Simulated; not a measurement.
# Simulated XPS, UPS and emission spectra of V3Si

Wanted: projected DOS of V3Si, weighted into photoemission and X-ray emission spectra, at several levels of theory.

Method: DFT, PBE, plane-wave PAW, default files, scalar-relativistic, in the first sound run; inputs show where later runs differ.

**1. The starting structure**

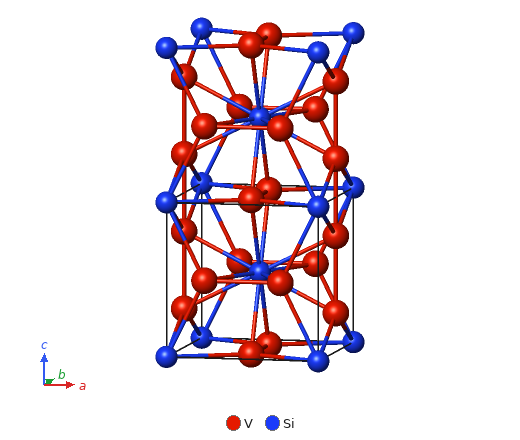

Start, viewed slightly off an axis; vanadium red, silicon blue. 1×1×2 cells are drawn. Some periodic images of atoms are drawn too.

**2. The base run**

First the ground state, then the DOS by atom and shell, which the cross sections turn into spectra. The DOS is taken on a denser mesh than the density.

Contents of input.yaml:

```yaml
crystal:
  lattice:
    - [4.732, 0.0, 0.0]
    - [0.0, 4.732, 0.0]
    - [0.0, 0.0, 4.732]
  atoms:
    - { symbol: V, position: [0.0, 0.5, 0.25], spin: 2.0 }
    - { symbol: V, position: [0.0, 0.5, 0.75], spin: 2.0 }
    - { symbol: V, position: [0.5, 0.25, 0.0], spin: 2.0 }
    - { symbol: V, position: [0.75, 0.0, 0.5], spin: 2.0 }
    - { symbol: V, position: [0.5, 0.75, 0.0], spin: 2.0 }
    - { symbol: V, position: [0.25, 0.0, 0.5], spin: 2.0 }
    - { symbol: Si, position: [0.5, 0.5, 0.5] }
    - { symbol: Si, position: [0.0, 0.0, 0.0] }
magnetization:
  spin_polarized: true
kpoints:
  mp_grid: { grid: [8, 8, 8] }
  band_path:
    path:
      - [[0.0, 0.0, 0.0], [0.0, 0.5, 0.0], [0.5, 0.5, 0.0], [0.0, 0.0, 0.0], [0.5, 0.5, 0.5], [0.0, 0.5, 0.0]]
      - [[0.5, 0.5, 0.5], [0.5, 0.5, 0.0]]
    npoints: 15
scf:
  occupations: { method: fermi_dirac, width: 0.05 }
  n_extra_bands: 20
hamiltonian:
  xc: pbe
  pseudopotentials: { kind: paw }
output:
  forces: true
  stress: true
  dos:
    projected: true
    de: 0.05
    e_range: [-30, 12]
    nscf_kmesh: { grid: [12, 12, 12] }
  fatbands: true
```

The run is started by

```sh
$ dft run input.yaml --threads 4 --pin off --max-ram 8192MiB --backend cpu --events-out ev --progress --plain --runs-dir out
```

Numbers of over 12 decimals in the logs are rounded to 6 here.

What it wrote:

```text
scf.n_extra_bands = 20 over 43 filled bands (N_el = 86.0): the run solves 63 bands
Engine: dft, x86_64-unknown-linux-gnu
Pseudopotentials: kind: paw
Pseudopotential: V, paw, valence charge 13, recommended cutoff 420 eV (normal), V.paw
Pseudopotential: Si, paw, valence charge 4, recommended cutoff 420 eV (normal), Si.paw
Functional definition: PBE
  parameter kappa = 0.804
  parameter beta = 0.066725
  exchange = pbe_x(kappa = kappa, mu = beta*pi^2/3)
  correlation = pbe_c(beta = beta)
Crystal: 8 atoms, lattice volume = 105.958 Å³
Basis set: ecut = 420 eV, 2103 PW (Γ), exchange–correlation on 64×64×64 points (8 copies of the dense FFT grid, shifted against one another)
Bands: 63, of which v1, the nominal top of the filled ones, is band 43 counted from 1 (42 counted from 0)
Symmetry: 48 space group operations
Space group: Pm-3n (ITA 223), of the structure as read, at distance tolerance 4.7e-5 Å
Magnetic group: BNS 223.104 (UNI 1606), of the structure as read, at distance tolerance 4.7e-5 Å
k-points: 35 of 512
Non-local potential: V, projectors of the file, l = 0: 3, l = 1: 2, l = 2: 3, l = 3: 1
Non-local potential: Si, projectors of the file, l = 0: 2, l = 1: 2, l = 2: 2
PAW form: soft (Blöchl's): semilocal exchange-correlation on the pseudo side does not see the compensation charge
PAW one-centre angular grid: V, 590 points (default); XC on 64 Gauss nodes
PAW one-centre angular grid: Si, 110 points (default); XC on 64 Gauss nodes
Initial density: superposition of atomic densities (chi_scale 0.1, normalization cell)
Starting moments: Σ|m| = 12 μB on 6 of 8 sites
Initial wavefunctions: pseudopotential atomic-orbital guess
Functional: x = pbe(κ = 0.804, μ = 0.219515), c = pbe(β = 0.066725)
SCF iter   1: F=—  HF=-18754.074236 eV  |F-HF|=—  |Δ(HF+E_count)|=         —  Δρ=1.46e-1 (↑1.46e-1 ↓7.97e-2)  dr2=6.61e0  dr2_m=1.17e1  M=1.705 μB ∫|m|=2.021 μB  β_m=0.30  ethr=3.10e-3  ⟨swp⟩=5.9  Hψ=15016  notcnv=0
Mixer restart at iter 1: flushing history
preconditioner: auto → Kerker (q_TF=auto, 2.635 Å⁻¹)  [metal: Δε(μ)=0.006 eV  Ē_g=6.059 eV  σ=0.050 eV  W_gap=0.03  n_scr=26 (ndim 8)  ℏωp=22.2 eV  f_vac=0.000  D(μ)=7.11/eV (n_scr^D=80)]
spin=Collinear: Kerker preconditioning applied to the charge; magnetization (m = ρ↑ − ρ↓) channel mixes plain (no charge-response kernel on spin).
SCF iter   2: F=—  HF=-18749.657822 eV  |F-HF|=—  |Δ(HF+E_count)|=    4.42e0  Δρ=9.40e-2 (↑9.40e-2 ↓6.51e-2)  dr2=1.85e0  dr2_m=5.87e0  M=1.688 μB ∫|m|=1.920 μB  β_m=0.60  ethr=3.10e-3  ⟨swp⟩=2.1  Hψ=6723  notcnv=0  defer=740
SCF iter   3: F=—  HF=-18749.695431 eV  |F-HF|=—  |Δ(HF+E_count)|=   3.76e-2  Δρ=1.84e-2 (↑1.26e-2 ↓1.84e-2)  dr2=2.21e-1  dr2_m=2.11e-1  M=1.197 μB ∫|m|=1.271 μB  β_m=0.73  ethr=2.15e-3  ⟨swp⟩=2.5  Hψ=7101  notcnv=0  defer=740
SCF iter   4: F=—  HF=-18749.843191 eV  |F-HF|=—  |Δ(HF+E_count)|=   1.48e-1  Δρ=4.18e-3 (↑2.41e-3 ↓4.18e-3)  dr2=2.88e-2  dr2_m=7.82e-3  M=0.716 μB ∫|m|=0.744 μB  β_m=0.87  ethr=2.57e-4  ⟨swp⟩=2.2  Hψ=6719  notcnv=0  defer=729
SCF iter   5: F=—  HF=-18749.833372 eV  |F-HF|=—  |Δ(HF+E_count)|=   9.82e-3  Δρ=2.30e-3 (↑2.30e-3 ↓9.74e-4)  dr2=8.33e-3  dr2_m=8.57e-4  M=0.437 μB ∫|m|=0.447 μB  β_m=0.93  ethr=3.35e-5  ⟨swp⟩=2.1  Hψ=6796  notcnv=0  defer=700
SCF iter   6: F=—  HF=-18749.839760 eV  |F-HF|=—  |Δ(HF+E_count)|=   6.39e-3  Δρ=1.23e-3 (↑1.23e-3 ↓9.46e-4)  dr2=1.44e-4  dr2_m=1.14e-3  M=0.370 μB ∫|m|=0.378 μB  β_m=0.97  ethr=9.68e-6  ⟨swp⟩=2.0  Hψ=6342  notcnv=0  defer=700
SCF iter   7: F=—  HF=-18749.839975 eV  |F-HF|=—  |Δ(HF+E_count)|=   2.15e-4  Δρ=8.12e-4 (↑8.12e-4 ↓7.70e-4)  dr2=1.87e-5  dr2_m=6.06e-4  M=0.294 μB ∫|m|=0.300 μB  β_m=0.98  ethr=1.67e-7  ⟨swp⟩=2.5  Hψ=6441  notcnv=0  defer=700
SCF iter   8: F=—  HF=-18749.840231 eV  |F-HF|=—  |Δ(HF+E_count)|=   2.56e-4  Δρ=2.46e-4 (↑2.28e-4 ↓2.46e-4)  dr2=1.65e-6  dr2_m=5.40e-5  M=0.103 μB ∫|m|=0.105 μB  β_m=0.99  ethr=2.18e-8  ⟨swp⟩=2.8  Hψ=8121  notcnv=0  defer=700
SCF iter   9: F=—  HF=-18749.840255 eV  |F-HF|=—  |Δ(HF+E_count)|=   2.38e-5  Δρ=5.94e-5 (↑5.33e-5 ↓5.94e-5)  dr2=3.20e-7  dr2_m=3.00e-6  M=0.027 μB ∫|m|=0.028 μB  β_m=1.00  ethr=1.92e-9  ⟨swp⟩=3.0  Hψ=8783  notcnv=0  defer=700
SCF iter  10: F=—  HF=-18749.840258 eV  |F-HF|=—  |Δ(HF+E_count)|=   3.27e-6  Δρ=7.17e-6 (↑7.17e-6 ↓3.33e-6)  dr2=4.86e-8  dr2_m=1.67e-8  M=-0.001 μB ∫|m|=0.001 μB  β_m=1.00  ethr=3.72e-10  ⟨swp⟩=3.0  Hψ=8519  notcnv=0  defer=700
SCF iter  11: F=—  HF=-18749.840258 eV  |F-HF|=—  |Δ(HF+E_count)|=  4.95e-10  Δρ=2.08e-6 (↑1.24e-6 ↓2.08e-6)  dr2=1.21e-9  dr2_m=2.47e-9  M=-0.000 μB ∫|m|=0.000 μB  β_m=1.00  ethr=5.65e-11  ⟨swp⟩=2.6  Hψ=7358  notcnv=0  defer=700
SCF iter  12: F=—  HF=-18749.840258 eV  |F-HF|=—  |Δ(HF+E_count)|=  2.58e-10  Δρ=3.83e-7 (↑3.73e-7 ↓3.83e-7)  dr2=4.78e-10  dr2_m=1.81e-11  M=0.000 μB ∫|m|=0.000 μB  β_m=1.00  ethr=1.41e-12  ⟨swp⟩=2.0  Hψ=7537  notcnv=0  defer=700
SCF iter  13: F=-18749.840258 eV  HF=-18749.840258 eV  |F-HF|=0.00e0  |Δ(HF+E_count)|=    0.00e0  Δρ=5.47e-8 (↑5.47e-8 ↓4.06e-8)  dr2=1.76e-12  dr2_m=1.66e-12  M=0.000 μB ∫|m|=0.000 μB  ethr=1.00e-12  ⟨swp⟩=6.7  Hψ=15982  notcnv=0
SCF 1 converged in 13 iterations: F = -18749.840258 eV  dr2 = 1.76e-12
  greatest PAW one-centre occupation: 1.000 electrons in one spin orbital (limit 2), on the V atom at site 5 (counted from 0), in its partial waves of l = 0
WARN: the starting moments were not kept: the SCF closed with an absolute magnetisation of 4.5e-5 μB, where they sum to 12 μB in size (6 sites). That is at most 0.1 of that sum. Measured as dr2_m measures the in/out step, that magnetisation stands 1.7e-10 eV from none, at or under the dr2_threshold of 1.0e-7 eV: it is no larger than a step whose dr2_m would equal this threshold. The system may hold no moment; this SC [...]
NSCF: frozen V_eff on 92 k-points
NSCF: frozen V_eff on 84 k-points
SCF converged after 13 iterations
Magnetization: 0.0000 μB (43.0000 up, 43.0000 down)
Absolute magnetization: 0.0000 μB (∫|ρ↑−ρ↓|, with the PAW one-centre terms)
Spin contamination: 0.0000 ħ² per cell (⟨S²⟩ above its minimum at these occupations)
Per-site moments (μB) at R_I (Å): [(5.363085627391024e-6, 0.975975), (5.363085627377168e-6, 0.975975), (5.363085627067235e-6, 0.975975), (5.36308562747099e-6, 0.975975), (5.36308562706059e-6, 0.975975), (5.363085627476074e-6, 0.975975), (-1.0937898244174788e-7, 1.091173), (-1.093789825590547e-7, 1.091173)]
Free energy (F): -18749.840258 eV
Harris-Foulkes:  -18749.840258 eV  (|F-HF|=0.00e0)
Internal energy: -18749.726257 eV  (E = F + TS)
E sigma→0 (E₀):  -18749.783257 eV
Entropy (-TS):   -0.114001 eV (-14.250 meV/atom)
Fermi energy:    15.445910 eV
--- Per-component energies (eV) ---
  E_band       = -883.792224
  E_kinetic    = 2107.090591
  E_local      = -6283.841264  (includes V_loc(G=0)·N_el)
  E_nonlocal   = -223.875795
  E_hartree    = 2901.290850
  E_xc         = -897.355917
  E_vxc        = -1091.661855  (∫ρ·V_xc dr)
  E_paw        = -7703.467518  (= ΣΔE_a)
  E_vpaw       = -1194.087081  (= ΣTr[D̂ρ^β])
  E_aug_tail   = 0.001468  (compensation charges beyond the density's cutoff)
  E_ewald      = -8649.568672
  E_smearing   = -0.114001  (= −TS)
  E_closure    = 0.000000  (closes the sum)
  Σ components = -18749.840258   (vs F -18749.840258, Δ=0.00e0)
--- Forces (eV/Å), atoms counted from 1 ---
  atom   1  V     -0.00000000     0.00000000     0.00000000
  atom   2  V     -0.00000000     0.00000000     0.00000000
  atom   3  V     -0.00000000    -0.00000000     0.00000000
  atom   4  V      0.00000000     0.00000000     0.00000000
  atom   5  V      0.00000000     0.00000000     0.00000000
  atom   6  V      0.00000000    -0.00000000     0.00000000
  atom   7  Si    -0.00000000    -0.00000000     0.00000000
  atom   8  Si    -0.00000000     0.00000000     0.00000000
  max |Σ_I F_I| component: 2.54e-17 eV/Å
--- Stress (GPa, compression-positive) ---
       -3.630806      -0.000000       0.000000
        0.000000      -3.630806       0.000000
        0.000000       0.000000      -3.630806
  P = ⅓ Tr σ = -3.6308 GPa (-36.308 kbar)
--- Band table (eV; the first three rows and the last of 70) ---
  k-point 0 ↑: bands = [... 39 lower, 14.8673, 14.8673, 14.8673, 15.4268, 15.4268, 17.4046, 17.4046, 17.4046, ... 16 higher]
  k-point 1 ↑: bands = [... 39 lower, 14.8683, 14.8890, 14.8890, 15.4462, 15.4697, 17.2330, 17.3540, 17.3540, ... 16 higher]
  k-point 2 ↑: bands = [... 39 lower, 14.8645, 14.8874, 14.8874, 15.4472, 15.5111, 16.7178, 17.2549, 17.2549, ... 16 higher]
  k-point 34 ↓: bands = [... 39 lower, 15.4092, 15.4092, 15.4092, 15.4889, 15.4889, 15.4889, 15.4889, 15.4889, ... 16 higher]
```

The job ended after 29 s (4 threads of Intel Xeon at 2.60GHz (Ice Lake), shared host; peak memory 0.88 GiB).

This step gave:

```
free energy                                    : -18749.8403 eV
energy at zero smearing                        : -18749.7833 eV
smearing term TS                               : 0.1140 eV
Fermi energy                                   : 15.45 eV
symmetry operations                            : 48
pressure                                       : -3.631 GPa
zero of energy                                 : Fermi level
share of occupied states in no projected shell : 0.0232 of the occupied states in the window
DOS at the Fermi level                         : 17.38 states/eV/cell
```

Electronic bands along the path, in eV, zero at the Fermi level; # counts the bands kept:

| point | up #17 | up #18 | up #19 | up #20 | down #17 | down #18 | down #19 | down #20 |
| --- | --- | --- | --- | --- | --- | --- | --- | --- |
| Γ | -0.58 | -0.58 | -0.02 | -0.02 | -0.58 | -0.58 | -0.02 | -0.02 |
| X | -0.66 | -0.66 | -0.45 | -0.45 | -0.66 | -0.66 | -0.45 | -0.45 |
| M | -0.02 | 0.37 | 0.37 | 0.43 | -0.02 | 0.37 | 0.37 | 0.43 |
| Γ | -0.58 | -0.58 | -0.02 | -0.02 | -0.58 | -0.58 | -0.02 | -0.02 |
| R | -0.04 | -0.04 | 0.04 | 0.04 | -0.04 | -0.04 | 0.04 | 0.04 |
| X | -0.66 | -0.66 | -0.45 | -0.45 | -0.66 | -0.66 | -0.45 | -0.45 |
| jump to R | -0.04 | -0.04 | 0.04 | 0.04 | -0.04 | -0.04 | 0.04 | 0.04 |
| M | -0.02 | 0.37 | 0.37 | 0.43 | -0.02 | 0.37 | 0.37 | 0.43 |

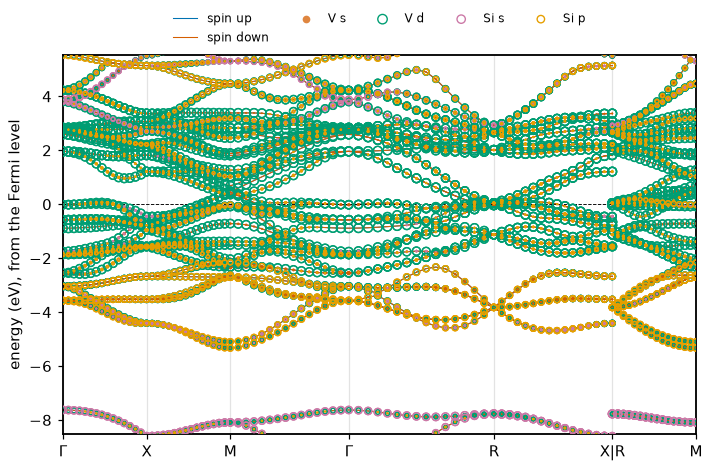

Electronic bands along the path; the two colours are the two spins; dots are coloured as in the legend, and their area grows with the weight.

The DOS has structure finer than the step of the table below, so its rows give means over 1 eV, whole bins alone (the curve runs from -11.3 to 4.67 eV). Peaks (eV: height): total 0.0: 17.6, 2.3: 18.5, 2.8: 19.5, 3.0: 16.0; V 3d 0.0: 15.5, 2.3: 17.2, 2.8: 18.5, 3.0: 14.5; Si 3p -4.6: 2.93, -3.5: 3.52, -2.7: 3.85, -1.7: 1.02; V 4s -8.1: 0.932, -4.6: 1.64, -3.5: 0.923, -1.7: 0.900; Si 3s -7.9: 4.01.

* holds the states left over by the projection beside any projected weight of its own. DOS against E, zero at the Fermi level; means over each step; values in states/eV/cell:

| E (eV) | total | V 3d | Si 3p | V 4s | Si 3s | V 4p* |
| --- | --- | --- | --- | --- | --- | --- |
| -10 | 0.116 | 0.00129 | 0.00108 | 0.0716 | 0.0412 | 7.7e-4 |
| -9 | 1.05 | 0.0535 | 0.0249 | 0.478 | 0.476 | 0.0186 |
| -8 | 2.83 | 0.453 | 0.0346 | 0.488 | 1.79 | 0.0631 |
| -7 | 0 | 0 | 0 | 0 | 0 | 0 |
| -6 | 0 | 0 | 0 | 0 | 0 | 0 |
| -5 | 2.36 | 0.530 | 1.07 | 0.635 | 0.0762 | 0.0505 |
| -4 | 3.06 | 1.06 | 1.34 | 0.526 | 0.0711 | 0.0637 |
| -3 | 5.79 | 2.88 | 2.40 | 0.383 | 0.00764 | 0.117 |
| -2 | 7.34 | 5.77 | 0.817 | 0.463 | 0.0257 | 0.263 |
| -1 | 8.60 | 7.66 | 0.360 | 0.266 | 0.0282 | 0.290 |
| 0 | 9.70 | 8.48 | 0.392 | 0.301 | 0.0457 | 0.484 |
| 1 | 5.38 | 4.93 | 0.167 | 0.0709 | 0.0148 | 0.197 |
| 2 | 12.2 | 11.3 | 0.327 | 0.230 | 0.0410 | 0.323 |
| 3 | 11.9 | 10.7 | 0.402 | 0.286 | 0.234 | 0.271 |
| 4 | 3.15 | 2.08 | 0.559 | 0.153 | 0.212 | 0.151 |

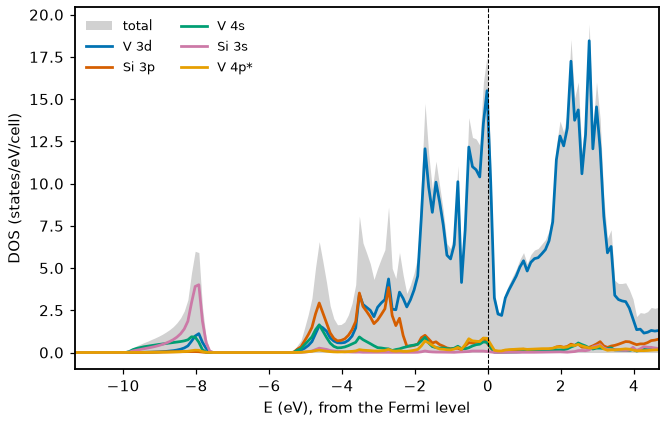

DOS, plotted against E.

This run's widths, added to any smearing of the DOS itself: Gaussian 0.35 eV, Lorentzian 0.2 eV. Table of intensity by binding energy, zero at the Fermi level; values in % of the maximum within 13 eV:

| binding energy (eV) | 21.2 eV | 100 eV | 1486.7 eV | 5950 eV | 8047.8 eV |
| --- | --- | --- | --- | --- | --- |
| -1 | 2.54 | 2.55 | 1.97 | 0.580 | 0.538 |
| 0 | 64.0 | 63.9 | 47.1 | 12.3 | 11.2 |
| 1 | 73.6 | 73.7 | 52.7 | 12.8 | 11.5 |
| 2 | 55.4 | 55.6 | 46.0 | 16.9 | 16.4 |
| 3 | 32.4 | 33.4 | 34.7 | 13.5 | 13.0 |
| 4 | 11.7 | 12.1 | 21.1 | 15.2 | 15.5 |
| 5 | 6.69 | 7.07 | 19.3 | 17.7 | 18.4 |
| 6 | 0.755 | 0.782 | 1.82 | 1.51 | 1.53 |
| 7 | 0.652 | 0.690 | 3.35 | 3.18 | 3.18 |
| 8 | 10.1 | 11.1 | 97.3 | 96.9 | 96.9 |
| 9 | 1.94 | 2.10 | 26.8 | 29.8 | 30.5 |
| 10 | 0.320 | 0.336 | 3.19 | 3.55 | 3.64 |
| 11 | 0.145 | 0.150 | 0.667 | 0.655 | 0.663 |

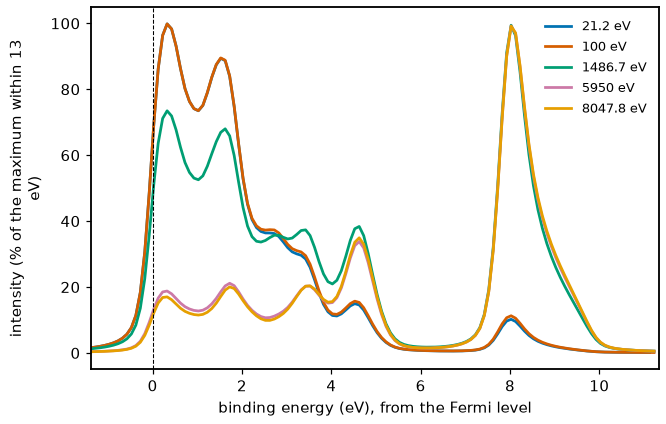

Intensity against binding energy.

Maxima picked by a test of local sharpness, so broad peaks and shoulders can be missing; peaks within 0.45 eV of a curve's cut are left out. Valence peaks, by row:

| photon energy (eV) | binding energy (eV) | height (% of the maximum within 13 eV) | main shell | its share (%) |
| --- | --- | --- | --- | --- |
| 21.2 | 8 | 10.24 | V 3d | 61.62 |
| 21.2 | 4.55 | 15.01 | V 3d | 79.49 |
| 21.2 | 1.55 | 89.6 | V 3d | 98.44 |
| 21.2 | 0.35 | 100 | V 3d | 98.69 |
| 100 | 8 | 11.31 | V 3d | 55.76 |
| 100 | 4.55 | 15.78 | V 3d | 75.58 |
| 100 | 1.55 | 89.72 | V 3d | 98.29 |
| 100 | 0.35 | 100 | V 3d | 98.67 |
| 1487 | 8.05 | 100 | Si 3s | 85.15 |
| 1487 | 4.6 | 38.64 | V 4s | 44.99 |
| 1487 | 3.4 | 37.51 | V 3d | 42.07 |
| 1487 | 2.75 | 35.82 | V 3d | 56.73 |
| 1487 | 1.6 | 68.07 | V 3d | 78.74 |
| 1487 | 0.35 | 73.49 | V 3d | 81.95 |
| 5950 | 8.05 | 100 | Si 3s | 83.88 |
| 5950 | 4.6 | 33.88 | V 4s | 75.87 |
| 5950 | 3.5 | 20.43 | V 4s | 78.14 |
| 5950 | 1.75 | 21.16 | V 4s | 66.15 |
| 5950 | 0.3 | 18.89 | V 4s | 52.14 |
| 8048 | 8.05 | 100 | Si 3s | 82.86 |
| 8048 | 4.6 | 35 | V 4s | 79.07 |
| 8048 | 3.5 | 20.49 | V 4s | 83.88 |
| 8048 | 1.75 | 20.11 | V 4s | 74.92 |
| 8048 | 0.3 | 17.13 | V 4s | 61.92 |

The intensity has structure finer than the step of the table below, so its rows give means over 1 eV, whole bins alone (the curve runs from -11.3 to 1.38 eV). Peaks (eV: height): V L-alpha -0.4: 99.7; Si K-beta -3.0: 100.0; Si L2,3 -8.0: 99.6.

Shapes are the site's partial DOS without matrix elements, which overweights lines from ligand s bands. The intensity by emission energy less the core level's binding energy, zero at the Fermi level; means over each step; values in % of the unpolarised maximum:

| emission energy less the core level's binding energy (eV) | V L-alpha | Si K-beta | Si L2,3 |
| --- | --- | --- | --- |
| -10 | 0.263 | 0.801 | 2.12 |
| -9 | 1.18 | 1.95 | 20.8 |
| -8 | 4.41 | 2.64 | 67.3 |
| -7 | 0.901 | 2.56 | 1.85 |
| -6 | 0.959 | 6.97 | 0.0643 |
| -5 | 6.56 | 45.6 | 2.88 |
| -4 | 14.9 | 73.1 | 2.97 |
| -3 | 32.5 | 95.7 | 0.363 |
| -2 | 63.5 | 49.2 | 0.946 |
| -1 | 87.4 | 24.3 | 1.32 |
| 0 | 61.8 | 15.4 | 1.46 |

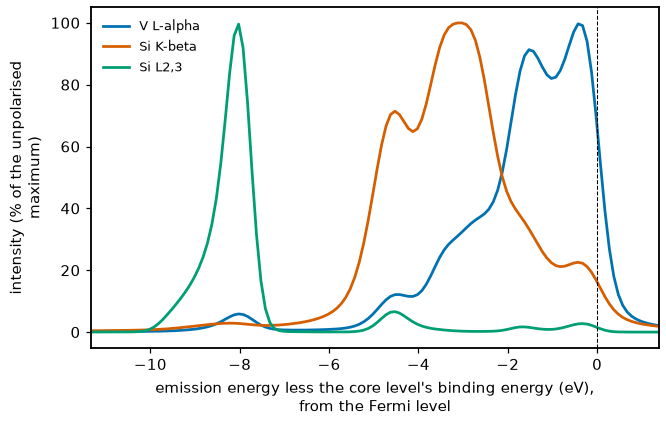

Intensity against emission energy less the core level's binding energy.

Sums over each group's atoms; left-over states aren't shared out by site. Site centres, by row:

| group | element | shell | occupied states | centre of occupied part (eV) | centre up to the window's top (eV) |
| --- | --- | --- | --- | --- | --- |
| V1 | V | 4s | 3.555 | -4.641 | -3.247 |
| V1 | V | 3d | 24.42 | -1.606 | 0.5419 |
| Si7 | Si | 3s | 2.56 | -7.753 | -5.727 |
| Si7 | Si | 3p | 6.368 | -3.172 | -1.874 |

The broadened DOS, unweighted empty DOS by E, zero at the Fermi level; read off at these points:

| E (eV) | broadened DOS, unweighted empty DOS (states/eV/cell) |
| --- | --- |
| -0.50 | 0.148 |
| 0.00 | 3.70 |
| 0.50 | 3.88 |
| 1.00 | 5.48 |
| 1.50 | 6.99 |
| 2.00 | 12.7 |
| 2.38 | 15.1 |
| 2.50 | 15.1 |
| 3.00 | 13.1 |
| 3.50 | 5.55 |
| 4.00 | 3.06 |

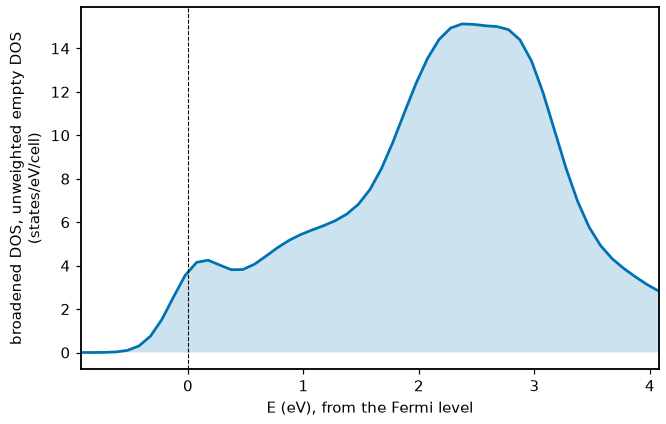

Broadened DOS, unweighted empty DOS against E.

The spectra weight each projected shell by its atomic cross section (Dirac–Hartree–Slater) and angular factor, for linear light with the analyser at 30° from the polarisation. Broadening, on top of any smearing of the DOS itself: a Gaussian of 0.35 eV and a Lorentzian of 0.2 eV plus 0 times the binding energy (full widths), Fermi edge at 77 K. Curves are cut 10 eV under the photon energy, above any shell that the free atom's threshold puts out of reach, or at the lower edge of the window: 11.2 eV at 21.2 eV, 11.3 eV at 100 eV, 11.3 eV at 1486.7 eV, 11.3 eV at 5950 eV and 11.3 eV at 8047.8 eV. A star in tables and legends marks shells that hold the states left over by the projection (2.3 % of the filled ones), a stand-in for orbitals that the files don't project on. Dipole terms alone, which is rough above 3 keV; no background, satellites or final-state effects.

[end of part 1 of 3]

[Logs are printed without paths, hosts, clocks, repeated set-up lines and the standing remarks that a program may print on its own settings, such as how far it seeks lower states.]

[Hosts, paths, dates, database ids (printed as entryN), source tags and the programs' standing remarks are cut or masked in the printed files.]

[Maps of the electrostatic potential energy from the program leave out the sawtooth potential of an applied field or a dipole correction, so their vacuum need not be flat; work functions include it.]

[Peak lists hold at most the 14 tallest peaks of each spectrum; further lines can be left out.]
